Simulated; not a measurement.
# Real and imaginary parts of ε for BaWO₄

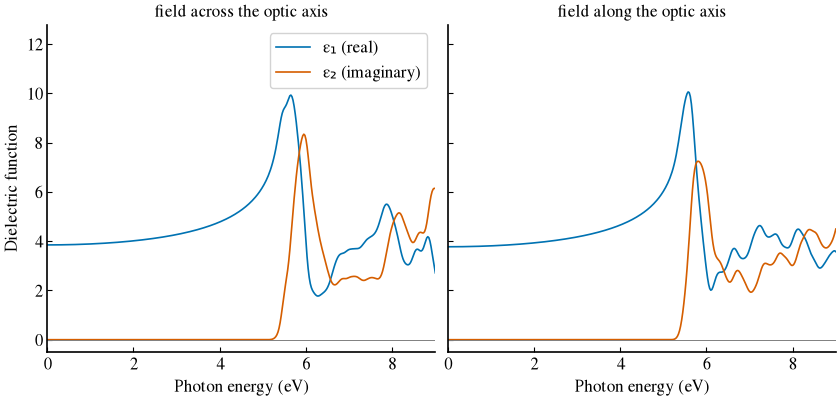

BaWO₄ in the tetragonal space group I4₁/a, a = 5.630 Å and c = 12.750 Å. The program computed the response with r²SCAN, from independent transitions between the bands, on a mesh of 6 × 6 × 6 k-points with the bands interpolated in between, with Gaussian lines of 0.17 eV full width.

With the ions held still, the dielectric constant at zero frequency is 3.85 with the field across the optic axis; its root, 1.96, is the refractive index between the lattice vibrations and the gap. ε₂ is largest at 6.0 eV, where it reaches 8.34, with a further clear peak at 8.2 eV. This ε₁ stays positive throughout the range shown. With the field along the optic axis, ε₁ starts from 3.77 (an index of 1.94). ε₂ is largest at 5.8 eV, where it reaches 7.25, with further clear peaks at 6.7, 7.7 and 8.4 eV. This ε₁ stays positive throughout the range shown. The smallest vertical gap is 5.27 eV.

The attraction between electron and hole is left out; with a gap this wide it binds excitons that shape the first part of a measured spectrum. Local fields are left out too. r²SCAN as a rule gives too small a gap, so direct absorption probably starts at a higher energy in the real crystal. Spin–orbit coupling, sizeable for W, isn't included.

Cost of the run (SCF, optical response and bands, r2SCAN, BaWO4, 12 atoms, k-mesh 5×5×5, cutoff 500 eV, dense mesh 6×6×6): 2.6 min of wall time on 8 threads of Intel Xeon at 2.70GHz, shared host.
